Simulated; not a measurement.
# C₅H₉F: single points with varied inputs

Aim: run C₅H₉F under a spread of inputs, and see what each costs and gives.

Computed with an electronic-structure code, Gaussian basis. Level: the settings change from run to run.

## (1) The geometry

The geometry comes from an earlier relaxation with PBE0-D4 in a triple-zeta def2 set; it is a stationary point, not always the lowest conformer.

SMILES `FC1CCCC1`, 15 atoms, charge 0, spin multiplicity 1.

Atoms are counted from 1 here; the program's logs count them from 0.

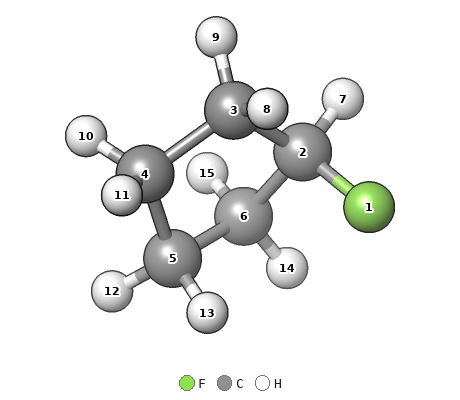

The structure; fluorine green, carbon grey, hydrogen white; atoms are numbered from 1 in the order of the file.

## (2) B97/def2-TZVPP

Options: charge -1, multiplicity 2, restricted open-shell orbitals, the search for lower states set to full.

in.yaml reads:

```yaml
crystal:
  periodic: [false, false, false]
  atoms:
    - {symbol: F, position_ang: [-1.982121, 0.263202, 0.836131]}
    - {symbol: C, position_ang: [-1.220970, 0.036610, -0.313946]}
    - {symbol: C, position_ang: [-0.383120, -1.224121, -0.115576]}
    - {symbol: C, position_ang: [1.025845, -0.744186, 0.289910]}
    - {symbol: C, position_ang: [0.888213, 0.764184, 0.515213]}
    - {symbol: C, position_ang: [-0.217968, 1.163169, -0.455248]}
    - {symbol: H, position_ang: [-1.932017, -0.033209, -1.140790]}
    - {symbol: H, position_ang: [-0.856494, -1.841524, 0.649671]}
    - {symbol: H, position_ang: [-0.358531, -1.814927, -1.033693]}
    - {symbol: H, position_ang: [1.733146, -0.933591, -0.522319]}
    - {symbol: H, position_ang: [1.407382, -1.264785, 1.169592]}
    - {symbol: H, position_ang: [1.821496, 1.306058, 0.351992]}
    - {symbol: H, position_ang: [0.562372, 0.968292, 1.538790]}
    - {symbol: H, position_ang: [-0.670743, 2.136027, -0.257155]}
    - {symbol: H, position_ang: [0.161509, 1.168001, -1.483272]}
basis:
  gaussian: {orbitals: def2-TZVPP}
total_charge: -1
magnetization: {spin_polarized: false, initial_magnetization: 1}
hamiltonian: {xc: {name: B97}}
scf: {lower_state_search: full}
output: {forces: true}
```

Started as:

```
dft run in.yaml --threads 4 --pin off --events-out ev --progress --plain --max-ram 11315MiB
```

Log (excerpt; [...] marks lines left out):

```text
Functional definition: B97
  name "B97"
  cite "Becke, J. Chem. Phys. 107, 8554 (1997) doi:10.1063/1.475007"
[...]
      + integral(e_c_pw_opposite_spin*poly(b97_u_opposite, cos0, cos1, cos2))
1587 factors; their error is unknown
[...]
mean field -8046.90875809 eV, -295.7184424690 hartree, gradient 1.4e-5 eV, S^2 0.750000; 11 other end points of the search recorded, 0 dependent functions left out
[...]
reference -8046.90880732 eV, -295.7184442782 hartree; 25, 24 occupied and 287, 288 virtual orbitals, 1587 factors
Total energy: -8046.90880732 eV, -295.7184442782 hartree
Atom 0 at    -1.982121     0.263202     0.836131 Å, force    -0.802286     0.135480     0.623597 eV/Å
Atom 1 at    -1.220970     0.036610    -0.313946 Å, force     0.762974    -0.112860    -0.026533 eV/Å
Atom 2 at    -0.383120    -1.224121    -0.115576 Å, force     0.021405     0.322535     0.581542 eV/Å
Atom 3 at     1.025845    -0.744186     0.289910 Å, force    -0.358371    -0.010972     0.310570 eV/Å
Atom 4 at     0.888213     0.764184     0.515213 Å, force    -0.259534    -0.121005     0.255627 eV/Å
Atom 5 at    -0.217968     1.163169    -0.455248 Å, force    -0.220988    -0.134493     0.324044 eV/Å
Atom 6 at    -1.932017    -0.033209    -1.140790 Å, force    -0.292308    -0.029027    -0.431332 eV/Å
Atom 7 at    -0.856494    -1.841524     0.649671 Å, force    -0.067063    -0.100242     0.096538 eV/Å
Atom 8 at    -0.358531    -1.814927    -1.033693 Å, force     0.097519    -0.272469    -0.804674 eV/Å
Atom 9 at     1.733146    -0.933591    -0.522319 Å, force     0.297681     0.019999    -0.560114 eV/Å
Atom 10 at     1.407382    -1.264785     1.169592 Å, force     0.069077    -0.141764     0.297505 eV/Å
Atom 11 at     1.821496     1.306058     0.351992 Å, force     0.567844     0.267970    -0.286320 eV/Å
Atom 12 at     0.562372     0.968292     1.538790 Å, force     0.037123     0.027471     0.095110 eV/Å
Atom 13 at    -0.670743     2.136027    -0.257155 Å, force    -0.107379     0.265132     0.022639 eV/Å
Atom 14 at     0.161509     1.168001    -1.483272 Å, force     0.254306    -0.115757    -0.498199 eV/Å
Dipole moment:    -0.401314     0.116087     0.530761 e Å
```

It took 84 s on 4 threads of Arm Neoverse V1, shared host; peak memory 1.4 GiB.

Largest force 1.025 eV/Å.

## (3) B3LYP/def2-mTZVPP

Set apart from the defaults: charge +1, multiplicity 2, restricted open-shell orbitals, the search for lower states set to full.

Edit in.yaml of step 2 so:

```diff
@@ -19,6 +19,6 @@
 basis:
-  gaussian: {orbitals: def2-TZVPP}
-total_charge: -1
+  gaussian: {orbitals: def2-mTZVPP}
+total_charge: 1
 magnetization: {spin_polarized: false, initial_magnetization: 1}
-hamiltonian: {xc: {name: B97}}
+hamiltonian: {xc: {name: B3LYP}}
 scf: {lower_state_search: full}
```

Launched as before.

Log (excerpt; [...] marks lines left out):

```text
Functional definition: B3LYP
  name "B3LYP"
  cite "Stephens, Devlin, Chabalowski & Frisch, J. Phys. Chem. 98, 11623 (1994) doi:10.1021/j100096a001"
  cite "Becke, Phys. Rev. A 38, 3098 (1988) doi:10.1103/PhysRevA.38.3098"
  cite "Lee, Yang & Parr, Phys. Rev. B 37, 785 (1988) doi:10.1103/PhysRevB.37.785"
  cite "Vosko, Wilk & Nusair, Can. J. Phys. 58, 1200 (1980) doi:10.1139/p80-159"
[...]
1520 factors; integrals over basis functions are off by at most 1.1e-3 eV
[...]
mean field -8041.07791289 eV, -295.5041628605 hartree, gradient 1.0e-5 eV, S^2 0.750000; 15 other end points of the search recorded, 0 dependent functions left out
[...]
reference -8041.07815653 eV, -295.5041718139 hartree; 24, 23 occupied and 140, 141 virtual orbitals, 1520 factors
Total energy: -8041.07815653 eV, -295.5041718139 hartree
[...]
Atom 5 at    -0.217968     1.163169    -0.455248 Å, force     0.402617     0.761779     1.546566 eV/Å
Atom 6 at    -1.932017    -0.033209    -1.140790 Å, force    -0.055173    -0.253919     0.116600 eV/Å
Atom 7 at    -0.856494    -1.841524     0.649671 Å, force     0.208464    -0.343860     0.013703 eV/Å
Atom 8 at    -0.358531    -1.814927    -1.033693 Å, force    -0.520009     0.094600    -0.487555 eV/Å
Atom 9 at     1.733146    -0.933591    -0.522319 Å, force     0.434304    -0.038752    -0.601664 eV/Å
Atom 10 at     1.407382    -1.264785     1.169592 Å, force     0.232998    -0.091869    -0.114969 eV/Å
Atom 11 at     1.821496     1.306058     0.351992 Å, force     0.150245     0.439300     0.400055 eV/Å
Atom 12 at     0.562372     0.968292     1.538790 Å, force     0.053254    -0.018842     0.786555 eV/Å
Atom 13 at    -0.670743     2.136027    -0.257155 Å, force     0.102076     0.073732    -0.069050 eV/Å
Atom 14 at     0.161509     1.168001    -1.483272 Å, force    -0.081388    -0.205318    -0.384923 eV/Å
Dipole moment:     0.487421    -0.103751    -0.344917 e Å
```

Run time: 29 s. Hardware: 4 threads of Arm Neoverse V1, shared host; peak memory 0.61 GiB.

Largest force 2.569 eV/Å.

## (4) wB97M-V/def2-mTZVP

Set apart from the defaults: atoms shaken by 0.08 Å.

in.yaml reads:

```yaml
crystal:
  periodic: [false, false, false]
  atoms:
    - {symbol: F, position_ang: [-2.031666, 0.275994, 1.062646]}
    - {symbol: C, position_ang: [-1.100616, -0.028469, -0.382161]}
    - {symbol: C, position_ang: [-0.361279, -1.057455, -0.050595]}
    - {symbol: C, position_ang: [1.183255, -0.745152, 0.335754]}
    - {symbol: C, position_ang: [0.908327, 0.786381, 0.568383]}
    - {symbol: C, position_ang: [-0.275111, 1.239625, -0.371905]}
    - {symbol: H, position_ang: [-1.908371, -0.041514, -1.119717]}
    - {symbol: H, position_ang: [-0.912247, -1.855366, 0.707025]}
    - {symbol: H, position_ang: [-0.388927, -1.743747, -0.880912]}
    - {symbol: H, position_ang: [1.714200, -0.877288, -0.382005]}
    - {symbol: H, position_ang: [1.384989, -1.185752, 1.249006]}
    - {symbol: H, position_ang: [1.762499, 1.295877, 0.302316]}
    - {symbol: H, position_ang: [0.558976, 1.107768, 1.384929]}
    - {symbol: H, position_ang: [-0.575498, 2.050928, -0.333309]}
    - {symbol: H, position_ang: [0.216109, 1.204159, -1.433833]}
basis:
  gaussian: {orbitals: def2-mTZVP}
hamiltonian: {xc: {name: wB97M-V}}
output: {forces: true}
```

Same command.

Log (excerpt; [...] marks lines left out):

```text
Functional definition: wB97M-V
  name "wB97M-V"
  cite "Mardirossian & Head-Gordon, J. Chem. Phys. 144, 214110 (2016) doi:10.1063/1.4952647"
  cite "Becke, J. Chem. Phys. 107, 8554 (1997) doi:10.1063/1.475007"
  cite "Vydrov & Van Voorhis, J. Chem. Phys. 133, 244103 (2010) doi:10.1063/1.3521275"
  # Of w^i u^j: cxij and so on, Table III.
[...]
  gx(w, u) = 1 - cx + cx01*u + cx10*w
  gss(w, u) = css00 + css04*u^4 + css10*w + css20*w^2 + css43*w^4*u^3
  gos(w, u) = cos00 + cos10*w + (cos20 + cos21*u)*w^2 + (cos60 + cos61*u)*w^6
[...]
      + integral(e_c_pw_mod_opposite_spin*gos(b97_w_opposite, b97_u_opposite)) + vv10(b, c)
1348 factors; integrals over basis functions are off by at most 9.9e-4 eV
378 factors; integrals over basis functions are off by at most 5.4e-6 eV
[...]
Atom 5 at    -0.275111     1.239625    -0.371905 Å, force     8.256442   -15.693564    -3.897516 eV/Å
Atom 6 at    -1.908371    -0.041514    -1.119717 Å, force     0.186923    -0.423953     0.383382 eV/Å
Atom 7 at    -0.912247    -1.855366     0.707025 Å, force     1.264993     2.452928    -1.411795 eV/Å
Atom 8 at    -0.388927    -1.743747    -0.880912 Å, force     0.400742    -0.490582    -0.852008 eV/Å
Atom 9 at     1.714200    -0.877288    -0.382005 Å, force     6.739983    -1.870656    -8.336757 eV/Å
Atom 10 at     1.384989    -1.185752     1.249006 Å, force     0.965958    -1.199936     1.425172 eV/Å
Atom 11 at     1.762499     1.295877     0.302316 Å, force     1.970654     1.555187    -0.313922 eV/Å
Atom 12 at     0.558976     1.107768     1.384929 Å, force    -1.894516     1.457994     7.300456 eV/Å
Atom 13 at    -0.575498     2.050928    -0.333309 Å, force    -5.930806    13.550872     1.550180 eV/Å
Atom 14 at     0.216109     1.204159    -1.433833 Å, force    -0.733529     0.053394     1.178646 eV/Å
Dipole moment:     0.536874    -0.171818    -0.545063 e Å
```

Run time: 9 s. Hardware: 4 threads of Arm Neoverse V1, shared host; peak memory 0.49 GiB.

Largest force 18.156 eV/Å, dipole 3.77 D.

## (5) BLYP/pcseg-2

Options: unrestricted orbitals, finite nuclei.

in.yaml reads:

```yaml
crystal:
  periodic: [false, false, false]
  atoms:
    - {symbol: F, position_ang: [-1.982121, 0.263202, 0.836131]}
    - {symbol: C, position_ang: [-1.220970, 0.036610, -0.313946]}
    - {symbol: C, position_ang: [-0.383120, -1.224121, -0.115576]}
    - {symbol: C, position_ang: [1.025845, -0.744186, 0.289910]}
    - {symbol: C, position_ang: [0.888213, 0.764184, 0.515213]}
    - {symbol: C, position_ang: [-0.217968, 1.163169, -0.455248]}
    - {symbol: H, position_ang: [-1.932017, -0.033209, -1.140790]}
    - {symbol: H, position_ang: [-0.856494, -1.841524, 0.649671]}
    - {symbol: H, position_ang: [-0.358531, -1.814927, -1.033693]}
    - {symbol: H, position_ang: [1.733146, -0.933591, -0.522319]}
    - {symbol: H, position_ang: [1.407382, -1.264785, 1.169592]}
    - {symbol: H, position_ang: [1.821496, 1.306058, 0.351992]}
    - {symbol: H, position_ang: [0.562372, 0.968292, 1.538790]}
    - {symbol: H, position_ang: [-0.670743, 2.136027, -0.257155]}
    - {symbol: H, position_ang: [0.161509, 1.168001, -1.483272]}
basis:
  gaussian: {orbitals: pcseg-2, nuclear_model: gaussian}
magnetization: {spin_polarized: true, initial_magnetization: 0}
hamiltonian: {xc: {name: BLYP}}
```

Launched as before.

Log:

```text
Functional definition: BLYP
  name "BLYP"
  cite "Becke, Phys. Rev. A 38, 3098 (1988) doi:10.1103/PhysRevA.38.3098"
  cite "Lee, Yang & Parr, Phys. Rev. B 37, 785 (1988) doi:10.1103/PhysRevB.37.785"
  parameter beta = 0.0042
  parameter a = 0.04918
  parameter b = 0.132
  parameter c = 0.2533
  parameter d = 0.349
  exchange = b88_x(beta = beta)
  correlation = lyp_c(a = a, b = b, c = c, d = d)
1423 factors; their error is unknown
mean field evaluation 1: about -8028.8148 eV, gradient 6.5e1 eV
mean field evaluation 2: about -7965.2518 eV, gradient 1.3e2 eV
mean field evaluation 4: about -8048.6622 eV, gradient 8.6e0 eV
mean field evaluation 8: about -8048.9013 eV, gradient 2.6e-1 eV
mean field evaluation 16: about -8048.8155 eV, gradient 6.0e-4 eV
mean field -8048.81546896 eV, -295.7885128010 hartree, gradient 6.3e-5 eV, S^2 0.000000; 0 other end points of the search recorded, 0 dependent functions left out
reference -8048.81586801 eV, -295.7885274662 hartree; 24, 24 occupied and 282, 282 virtual orbitals, 1423 factors
Total energy: -8048.81586801 eV, -295.7885274662 hartree
```

Wall time 5.5 s (4 threads of Arm Neoverse V1, shared host); peak memory 0.52 GiB.

⟨S²⟩ 0.000.

## (6) B2PLYP/6-31G*

This run has charge -1, multiplicity 2, coordinates scaled by 0.92, the search for lower states set to off.

in.yaml reads:

```yaml
crystal:
  periodic: [false, false, false]
  atoms:
    - {symbol: F, position_ang: [-1.823551, 0.242145, 0.769241]}
    - {symbol: C, position_ang: [-1.123293, 0.033681, -0.288830]}
    - {symbol: C, position_ang: [-0.352471, -1.126191, -0.106330]}
    - {symbol: C, position_ang: [0.943777, -0.684651, 0.266717]}
    - {symbol: C, position_ang: [0.817156, 0.703049, 0.473996]}
    - {symbol: C, position_ang: [-0.200531, 1.070116, -0.418828]}
    - {symbol: H, position_ang: [-1.777456, -0.030552, -1.049527]}
    - {symbol: H, position_ang: [-0.787974, -1.694202, 0.597697]}
    - {symbol: H, position_ang: [-0.329849, -1.669733, -0.950998]}
    - {symbol: H, position_ang: [1.594494, -0.858903, -0.480534]}
    - {symbol: H, position_ang: [1.294791, -1.163602, 1.076024]}
    - {symbol: H, position_ang: [1.675776, 1.201573, 0.323833]}
    - {symbol: H, position_ang: [0.517382, 0.890829, 1.415687]}
    - {symbol: H, position_ang: [-0.617083, 1.965144, -0.236582]}
    - {symbol: H, position_ang: [0.148588, 1.074561, -1.364610]}
basis:
  gaussian: {orbitals: "6-31G*"}
total_charge: -1
magnetization: {spin_polarized: true, initial_magnetization: 1}
hamiltonian: {xc: {name: B2PLYP}}
scf: {lower_state_search: off}
```

Launched as before.

Log (excerpt; [...] marks lines left out):

```text
Functional definition: B2PLYP
  name "B2PLYP"
  cite "Grimme, J. Chem. Phys. 124, 034108 (2006) doi:10.1063/1.2148954"
  cite "Becke, Phys. Rev. A 38, 3098 (1988) doi:10.1103/PhysRevA.38.3098"
  cite "Lee, Yang & Parr, Phys. Rev. B 37, 785 (1988) doi:10.1103/PhysRevB.37.785"
[...]
1130 factors; integrals over basis functions are off by at most 1.2e-3 eV
[...]
mean field -8024.09963448 eV, -294.8802226370 hartree, gradient 8.9e-6 eV, S^2 0.751386; 0 other end points of the search recorded, 0 dependent functions left out
6 core orbitals not correlated: weight in the atoms' cores, before any rotation towards them, 1.000 or more for the frozen orbitals, at most 0.000 for the correlated occupied ones
reference -8024.09976629 eV, -294.8802274808 hartree; 19, 18 occupied and 83, 84 virtual orbitals, 1130 factors
second order -27.44130568 eV of doubles, -0.00000000 eV of singles
Total energy: -8031.50891882 eV, -295.1525088144 hartree
Checks for a lower state left out: stability, starts, cluster_reference, orbital_swaps, neighbouring_geometries, increment
```

Wall time 2.7 s (4 threads of Arm Neoverse V1, shared host).

⟨S²⟩ 0.751.

## (7) MP2/aug-cc-pVDZ

Set apart from the defaults: atoms shaken by 0.08 Å, density fitting with cc-pVTZ-jkfit, relativity set to none, the search for lower states set to full.

in.yaml reads:

```yaml
crystal:
  periodic: [false, false, false]
  atoms:
    - {symbol: F, position_ang: [-2.089813, 0.400083, 0.777626]}
    - {symbol: C, position_ang: [-1.249227, 0.092044, -0.297143]}
    - {symbol: C, position_ang: [-0.336517, -1.200457, -0.212449]}
    - {symbol: C, position_ang: [0.990818, -0.833703, 0.241610]}
    - {symbol: C, position_ang: [1.040179, 0.786493, 0.338852]}
    - {symbol: C, position_ang: [-0.108278, 1.296325, -0.459680]}
    - {symbol: H, position_ang: [-1.861745, -0.037388, -1.136030]}
    - {symbol: H, position_ang: [-0.841175, -1.885169, 0.754981]}
    - {symbol: H, position_ang: [-0.267788, -1.816917, -1.097969]}
    - {symbol: H, position_ang: [1.644447, -0.968155, -0.479114]}
    - {symbol: H, position_ang: [1.332856, -1.246723, 1.071512]}
    - {symbol: H, position_ang: [1.855919, 1.295981, 0.308197]}
    - {symbol: H, position_ang: [0.590156, 0.893453, 1.556105]}
    - {symbol: H, position_ang: [-0.735096, 2.204767, -0.312425]}
    - {symbol: H, position_ang: [0.104946, 1.237137, -1.506875]}
basis:
  gaussian: {orbitals: aug-cc-pVDZ, fitting: {mean_field: cc-pVTZ-jkfit}}
hamiltonian: {xc: {name: HF}, pseudopotentials: {relativity: none}}
correlation: {method: mp2}
scf: {lower_state_search: full}
```

Launched as before.

Log:

```text
Functional definition: HF
  name "HF"
  cite "Fock, Z. Phys. 61, 126 (1930) doi:10.1007/BF01340294"
  parent pbe
  exchange = exact_x
  correlation = 0
744 factors; integrals over basis functions are off by at most 2.0e-1 eV
mean field evaluation 1: about -7993.0192 eV, gradient 4.4e1 eV
mean field evaluation 2: about -7997.2996 eV, gradient 2.1e1 eV
mean field evaluation 4: about -7998.3778 eV, gradient 6.4e-1 eV
mean field -7998.38031198 eV, -293.9350549683 hartree, gradient 1.2e-6 eV, S^2 0.000000; 0 other end points of the search recorded, 0 dependent functions left out
6 core orbitals not correlated: weight in the atoms' cores, before any rotation towards them, 1.000 or more for the frozen orbitals, at most 0.000 for the correlated occupied ones
reference -7998.38031198 eV, -293.9350549683 hartree; 18, 18 occupied and 195, 195 virtual orbitals, 744 factors
second order -25.53895858 eV of doubles, -0.00000000 eV of singles
Total energy: -8023.91927056 eV, -294.8735943852 hartree
```

It took 1.4 s on 4 threads of Arm Neoverse V1, shared host; peak memory 0.35 GiB.

## (8) RPBE/pcseg-2

in.yaml reads:

```yaml
crystal:
  periodic: [false, false, false]
  atoms:
    - {symbol: F, position_ang: [-1.982121, 0.263202, 0.836131]}
    - {symbol: C, position_ang: [-1.220970, 0.036610, -0.313946]}
    - {symbol: C, position_ang: [-0.383120, -1.224121, -0.115576]}
    - {symbol: C, position_ang: [1.025845, -0.744186, 0.289910]}
    - {symbol: C, position_ang: [0.888213, 0.764184, 0.515213]}
    - {symbol: C, position_ang: [-0.217968, 1.163169, -0.455248]}
    - {symbol: H, position_ang: [-1.932017, -0.033209, -1.140790]}
    - {symbol: H, position_ang: [-0.856494, -1.841524, 0.649671]}
    - {symbol: H, position_ang: [-0.358531, -1.814927, -1.033693]}
    - {symbol: H, position_ang: [1.733146, -0.933591, -0.522319]}
    - {symbol: H, position_ang: [1.407382, -1.264785, 1.169592]}
    - {symbol: H, position_ang: [1.821496, 1.306058, 0.351992]}
    - {symbol: H, position_ang: [0.562372, 0.968292, 1.538790]}
    - {symbol: H, position_ang: [-0.670743, 2.136027, -0.257155]}
    - {symbol: H, position_ang: [0.161509, 1.168001, -1.483272]}
basis:
  gaussian: {orbitals: pcseg-2}
hamiltonian: {xc: {name: RPBE}}
output: {forces: true}
```

Launched as before.

Log (excerpt; [...] marks lines left out):

```text
Functional definition: RPBE
  name "RPBE"
  cite "Hammer, Hansen & Nørskov, Phys. Rev. B 59, 7413 (1999) doi:10.1103/PhysRevB.59.7413"
  cite "Perdew, Burke & Ernzerhof, Phys. Rev. Lett. 77, 3865 (1996) doi:10.1103/PhysRevLett.77.3865"
[...]
1423 factors; their error is unknown
[...]
mean field -8052.00425703 eV, -295.9056986012 hartree, gradient 3.4e-5 eV, S^2 0.000000; 0 other end points of the search recorded, 0 dependent functions left out
[...]
reference -8052.00430961 eV, -295.9057005337 hartree; 24, 24 occupied and 282, 282 virtual orbitals, 1423 factors
Total energy: -8052.00430961 eV, -295.9057005337 hartree
Atom 0 at    -1.982121     0.263202     0.836131 Å, force    -0.655496     0.165966     0.818562 eV/Å
Atom 1 at    -1.220970     0.036610    -0.313946 Å, force    -0.001144    -0.085222    -0.522385 eV/Å
[...]
Atom 5 at    -0.217968     1.163169    -0.455248 Å, force     0.028337     0.320633    -0.210284 eV/Å
Atom 6 at    -1.932017    -0.033209    -1.140790 Å, force    -0.176837    -0.022065    -0.236672 eV/Å
Atom 7 at    -0.856494    -1.841524     0.649671 Å, force    -0.097968    -0.171485     0.155783 eV/Å
Atom 8 at    -0.358531    -1.814927    -1.033693 Å, force    -0.004471    -0.162606    -0.206815 eV/Å
Atom 9 at     1.733146    -0.933591    -0.522319 Å, force     0.179876    -0.058918    -0.175161 eV/Å
Atom 10 at     1.407382    -1.264785     1.169592 Å, force     0.107008    -0.129642     0.200886 eV/Å
Atom 11 at     1.821496     1.306058     0.351992 Å, force     0.222184     0.135075    -0.022365 eV/Å
Atom 12 at     0.562372     0.968292     1.538790 Å, force    -0.038685     0.065338     0.240557 eV/Å
Atom 13 at    -0.670743     2.136027    -0.257155 Å, force    -0.095080     0.239347     0.021403 eV/Å
Atom 14 at     0.161509     1.168001    -1.483272 Å, force     0.082623     0.038868    -0.243176 eV/Å
Dipole moment:     0.249709    -0.057840    -0.261435 e Å
```

Wall time 3.7 s (4 threads of Arm Neoverse V1, shared host); peak memory 0.43 GiB.

Largest force 1.062 eV/Å, dipole 1.76 D.

(Part 1 of 2 ends here.)
